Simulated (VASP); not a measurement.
# Band structure of BaCd₂As₂, by element

BaCd₂As₂ (space group P3̄m1, No. 164), a = 4.514 Å and c = 7.641 Å. Computed with AM05 in VASP (5 × 5 × 3 k-points). The size of the dots shows how much of each state lies on each element, as shares of the weight projected on atoms.

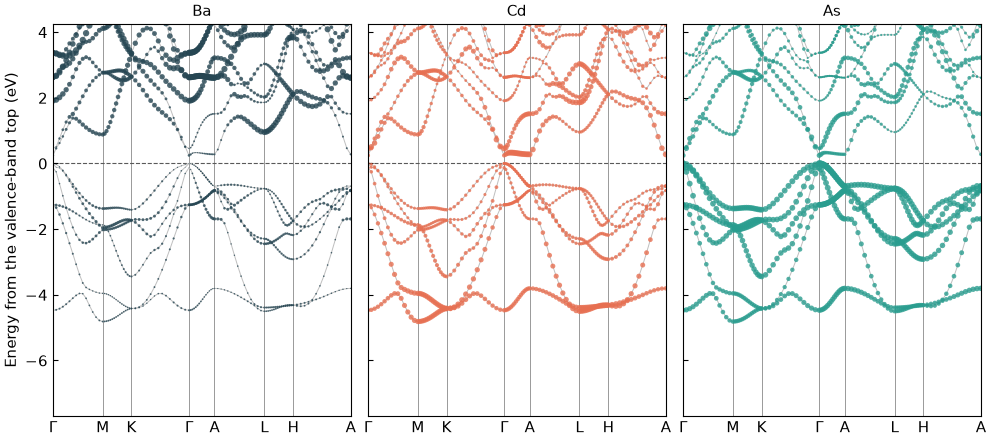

At the valence-band top, at Γ, 80 % of the weight lies on As, 19 % on Cd and 1 % on Ba. At the conduction-band bottom, at Γ, 51 % of the weight lies on As, 35 % on Cd and 14 % on Ba. Both band edges lie at Γ on this path. The smallest gap on the path, 0.25 eV, is a vertical one to within 0.01 eV. Gaps from AM05 tend to fall short of measured ones, often by a third or more. Spin–orbit coupling isn't included.

The run (VASP, SCF and bands, AM05, BaCd2As2, 5 atoms, k-mesh 5×5×3, cutoff 400 eV) took 51 s on 4 MPI ranks of Intel Xeon 6975P-C (Granite Rapids), shared host.
